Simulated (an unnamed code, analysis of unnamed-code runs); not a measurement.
# MgH2(010): segregation of In_Mg, part 2 of 2

How does the energy of In_Mg change with depth under the (010) face of MgH2? Model: a cell of 96 host atoms with 1 Mg taken out and 1 In put in, a symmetric slab with vacuum.

unnamed code; plane-wave PAW DFT, PBE and HSE06; a slab with vacuum, neutral defects.

So far. Step 2 (The clean slab): On a dense mesh the slab's energy differs by under 1 meV an atom, so the sampling is kept; the layers are compared at one sampling, where most of this error should cancel, which was not tested. Step 3 (Does the supercell reconstruct?): Atoms end at most 0.01 Å from the small cell's positions, so the small cell's structure is at least a local minimum.

## (5) Energies and states

Level of this step: plane-wave PAW DFT, PBE, periodic cell with vacuum; single point of a neutral defect in a slab on the structure relaxed with PBE; PAW set soft_1 (unnamed code).

Single points on the relaxed structures give the energies, all at one sampling, and show where the defect's states lie.

File layer1_M1.point.pbe/input.yaml:

```yaml
crystal:
  lattice:
    - [8.958144, 0.0, 0.0]
    - [0.0, 10.785244, 0.0]
    - [0.0, 0.0, 22.0]
  atoms:
    - { symbol: Mg, position: [0.27366454, 0.4129054, 0.33158449] }
    - { symbol: Mg, position: [0.50434446, 0.33113501, 0.44397444] }
[... 3 atom lines left out ...]
    - { symbol: In, position: [0.51480822, 0.33142782, 0.68729385] }
[... 10 atom lines left out ...]
    - { symbol: H, position: [0.3539218, 0.4440365, 0.63494631] }
[... 5 atom lines left out ...]
    - { symbol: H, position: [0.39239211, 0.17750501, 0.63682555] }
[... 42 atom lines left out ...]
    - { symbol: H, position: [0.60889619, 0.31069726, 0.60133078] }
[... 1 atom line left out ...]
    - { symbol: H, position: [0.63523098, 0.46959602, 0.71061035] }
[... 1 atom line left out ...]
    - { symbol: H, position: [0.6666307, 0.21353023, 0.71276394] }
[... 25 atom lines left out ...]
    - { symbol: H, position: [0.6372415, 0.55861339, 0.59134588] }
basis:
  ecutwfc: 420
  xc_grid: 2
hamiltonian:
  xc: pbe
  pseudopotentials: { kind: paw, paw: { folder: soft_1 } }
kpoints:
  mp_grid: { grid: [2, 2, 1] }
magnetization:
  spin_polarized: true
  initial_magnetization: 1
  spin_locking: { lock_magnetization: hard }
scf:
  occupations: { method: fermi_dirac, width: 0.01 }
  max_iter: 80
output:
  forces: true
  eigenvalues: true
  eigenstates: { localisation: true }
  populations: true
checkpoint:
  write: "../layer1_M1.point.pbe.run"
  compress: false
  write_wavefunctions: false
  write_every: 100000
```

On the command line:

```console
$ dft run input.yaml --threads 32 --pin off --max-ram 84787MiB --backend cuda --events-out ev --progress --plain --runs-dir out --max-vram 78GiB
```

Output:

```text
[...]
Crystal: 96 atoms, lattice volume = 2125.547 Å³
Basis set: ecut = 420 eV, 41501 PW (Γ), exchange–correlation on 120×150×300 points (8 copies of the dense FFT grid, shifted against one another)
Bands: 290, of which v1, the nominal top of the filled ones, is band 194 counted from 1 (193 counted from 0)
[...]
spin=Collinear: Resta preconditioning applied to the charge; magnetization (m = ρ↑ − ρ↓) channel mixes plain (no charge-response kernel on spin).
SCF iter   2: F=—  HF=-66269.451772 eV  |F-HF|=—  |Δ(HF+E_count)|=    1.39e1  Δρ=1.86e-2 (↑1.84e-2 ↓1.86e-2)  dr2=3.02e1  dr2_m=3.06e-2  M=1.000 μB ∫|m|=1.051 μB  β_m=0.59  ethr=3.10e-3  ⟨swp⟩=2.0  Hψ [...]
[...]
SCF iter   6: F=—  HF=-66259.885985 eV  |F-HF|=—  |Δ(HF+E_count)|=   8.44e-6  Δρ=2.54e-5 (↑2.51e-5 ↓2.54e-5)  dr2=1.29e-4  dr2_m=9.46e-7  M=1.000 μB ∫|m|=1.078 μB  β_m=0.77  ethr=5.23e-7  ⟨swp⟩=2.8  H [...]
[...]
SCF iter   9: F=-66259.887187 eV  HF=-66259.887187 eV  |F-HF|=4.82e-9  |Δ(HF+E_count)|=   8.76e-7  Δρ=5.81e-7 (↑5.81e-7 ↓5.49e-7)  dr2=5.16e-8  dr2_m=2.68e-10  M=1.000 μB ∫|m|=1.078 μB  β_m=0.78  ethr [...]
[...]
SCF 1 converged in 10 iterations: F = -66259.887187 eV  dr2 = 2.48e-9
[...]
SCF converged after 10 iterations
[...]
--- Löwdin populations: 96 sites ---
[...]
spilling = 0.006581 (of n_electrons = 387.000000)
[...]
```

Elapsed: 4.4 s, on 1 × NVIDIA GB200 with 32 threads of Arm Neoverse V2, shared host; peak memory 3.1 GiB.

From eigenstates.tsv, first k-point; energies on the run's zero. The participation number counts the atoms that a state is spread over, of 96; bands count from 0.

| spin | band | energy (eV) | occupation | participation | largest share on | share |
| --- | --- | --- | --- | --- | --- | --- |
| down | 187 | -2.438 | 1.00 | 15.2 | H92 | 0.12 |
| down | 188 | -2.394 | 1.00 | 33.0 | H11 | 0.07 |
| down | 189 | -2.388 | 1.00 | 14.1 | H35 | 0.12 |
| down | 190 | -2.363 | 1.00 | 40.2 | H88 | 0.04 |
| down | 191 | -1.798 | 1.00 | 31.6 | H85 | 0.05 |
| down | 192 | -1.726 | 1.00 | 35.6 | H20 | 0.06 |
| down | 193 | 0.173 | 0.00 | 7.6 | In6 | 0.31 |
| down | 194 | 1.212 | 0.00 | 50.0 | Mg1 | 0.03 |
| down | 195 | 1.519 | 0.00 | 45.7 | Mg7 | 0.05 |
| down | 196 | 1.878 | 0.00 | 75.7 | H42 | 0.02 |
| down | 197 | 2.069 | 0.00 | 54.3 | In6 | 0.06 |
| up | 188 | -2.404 | 1.00 | 34.1 | H82 | 0.06 |
| up | 189 | -2.389 | 1.00 | 12.9 | H35 | 0.11 |
| up | 190 | -2.377 | 1.00 | 38.0 | H88 | 0.05 |
| up | 191 | -1.830 | 1.00 | 26.1 | H20 | 0.08 |
| up | 192 | -1.748 | 1.00 | 29.0 | H59 | 0.06 |
| up | 193 | -0.378 | 1.00 | 6.4 | In6 | 0.35 |
| up | 194 | 1.204 | 0.00 | 51.2 | Mg1 | 0.03 |
| up | 195 | 1.493 | 0.00 | 45.8 | Mg7 | 0.05 |
| up | 196 | 1.843 | 0.00 | 76.5 | In6 | 0.04 |
| up | 197 | 1.974 | 0.00 | 43.5 | In6 | 0.09 |
| up | 198 | 2.074 | 0.00 | 63.3 | Mg79 | 0.05 |

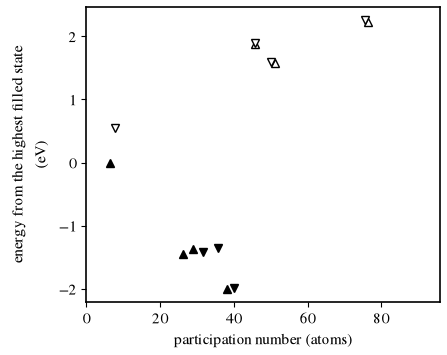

States next to the filling edge at the first k-point: energy against spread. Filled marks are occupied, open marks empty; triangles up and down are the spins.

Under PBE, periodic cell with vacuum at the first k-point of a 2×2×1 Γ-centred mesh, the highest filled state is spin up, spread over 6 of 96 atoms, and the lowest empty one, 0.55 eV above it, is spin down, spread over 8 of 96 atoms.

The largest moments in the atoms' spheres: H68 0.06, In6 0.05, H70 0.05, H17 0.04, H23 0.03, H65 0.01 μB.

Against the clean slab and Mg (hcp) and In (body-centred tetragonal):

| layer | depth (Å) | total moment (μB) | formation energy (eV) | against the deepest layer (eV) |
| --- | --- | --- | --- | --- |
| 1 | 0.88 | 1 | 2.06 | -0.73 |
| 2 | 3.33 | 1 | 2.78 | 0.00 |

## (6) The same structures under HSE06

HSE06 on the same structures tests whether the order of the layers belongs to the functional.

layer1_M1.point.hse06/input.yaml, as its differences from layer1_M1.point.pbe/input.yaml of step 5:

```diff
@@ -26,3 +26,3 @@
 hamiltonian:
-  xc: pbe
+  xc: hse06
   pseudopotentials: { kind: paw, paw: { folder: soft_1 } }
@@ -36,3 +36,3 @@
   occupations: { method: fermi_dirac, width: 0.01 }
-  max_iter: 80
+  max_iter: 100
 output:
@@ -43,3 +43,3 @@
 checkpoint:
-  write: "../layer1_M1.point.pbe.run"
+  write: "../layer1_M1.point.hse06.run"
   compress: false
```

Output:

```text
[...]
Crystal: 96 atoms, lattice volume = 2125.547 Å³
Basis set: ecut = 420 eV, 41501 PW (Γ), exchange–correlation on 120×150×300 points (8 copies of the dense FFT grid, shifted against one another)
Bands: 290, of which v1, the nominal top of the filled ones, is band 194 counted from 1 (193 counted from 0)
[...]
SCF iter   2: F=—  HF=-66267.323788 eV  |F-HF|=—  |Δ(HF+E_count)|=    1.60e1  Δρ=1.71e-2 (↑1.69e-2 ↓1.71e-2)  dr2=2.46e1  dr2_m=3.14e-2  M=1.000 μB ∫|m|=1.050 μB  β_m=0.52  ethr=1.80e-2  ⟨swp⟩=8.0  Hψ [...]
[...]
SCF iter   8: F=-66259.906667 eV  HF=-66259.906669 eV  |F-HF|=1.84e-6  |Δ(HF+E_count)|=   5.96e-5  Δρ=1.34e-5 (↑1.34e-5 ↓1.14e-5)  dr2=1.08e-5  dr2_m=1.48e-6  M=1.000 μB ∫|m|=1.077 μB  ethr=1.76e-8  ⟨ [...]
[...]
hybrid outer 1: dexx = +6.553e-2 eV, tail = 8.49e-4 eV
[...]
SCF 3 converged in 7 iterations: F = -66277.148468 eV  dr2 = 1.62e-10
[...]
SCF 4 converged in 3 iterations: F = -66277.148468 eV  dr2 = 7.01e-11
[...]
hybrid outer 3: dexx = +1.332e-9 eV, tail = 2.73e-10 eV, Δε = 4.07e-5 eV (about 3.11e-6 eV left of the loop's levels), ΔF = 2.05e-4 eV/Å (tail 4.87e-5)
[...]
--- Löwdin populations: 96 sites ---
[...]
spilling = 0.006303 (of n_electrons = 387.000000)
[...]
```

Elapsed: 58 s, on 1 × NVIDIA GB200 with 32 threads; peak memory 6.7 GiB.

Against the clean slab; the energies still hold the atoms taken out or put in:

| layer | depth (Å) | total moment (μB) | energy over the clean slab (eV) | against the deepest layer (eV) |
| --- | --- | --- | --- | --- |
| 1 | 0.88 | 1 | -3675.55 | -0.79 |
| 2 | 3.33 | 1 | -3674.76 | 0.00 |

The highest layer obtained now stands −0.79 eV from the deepest, against −0.73 eV before.

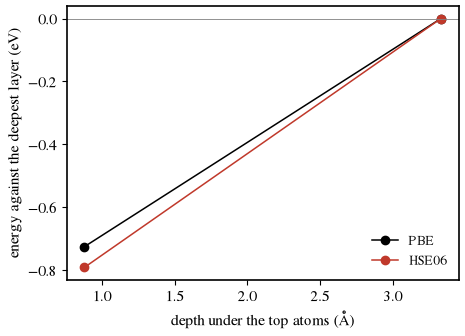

Lowest energy of the defect in each layer, against the deepest one.

## (7) Summary of results

| Property | Result |
| --- | --- |
| highest less deepest of the layers obtained (PBE) | -0.73 eV |
| layer of the lowest energy (PBE), structures unlike | 1 |
| highest less deepest of the layers obtained (HSE06) | -0.79 eV |
| layer of the lowest energy (HSE06), structures unlike | 1 |

**Reading.** Under PBE In_Mg is 0.73 eV lower in layer 1 than in layer 2, 3.3 Å down. But host atoms moved by over 1.2 Å in layer 2 at 1 μB (1.2 Å): the surface or the defect's shell rebuilt itself there, so the layers are not compared like for like and these differences are no segregation energies. The functionals give the same layer as lowest. The clean slab's gap at this sampling is 2.97 eV. Limits: neutral states alone; one site a layer, which need not be the same crystallographic site in every layer, at most four layers; one defect on one side of the slab, 9.0 Å from its images and with no dipole correction; the deepest layer of so thin a slab is not yet bulk, and the thickness was not varied; the in-plane lattice is the database's, not relaxed here; no adsorbates, no temperature.

[Logs are printed without paths, hosts, clocks, repeated set-up lines and the standing remarks that a program may print on its own settings, such as how far it seeks lower states.]

[Hosts, paths, dates, database ids (printed as entryN), source tags and the programs' standing remarks are cut or masked in the printed files.]

[Maps of the electrostatic potential energy from the unnamed code leave out the sawtooth potential of an applied field or a dipole correction, so their vacuum need not be flat.]
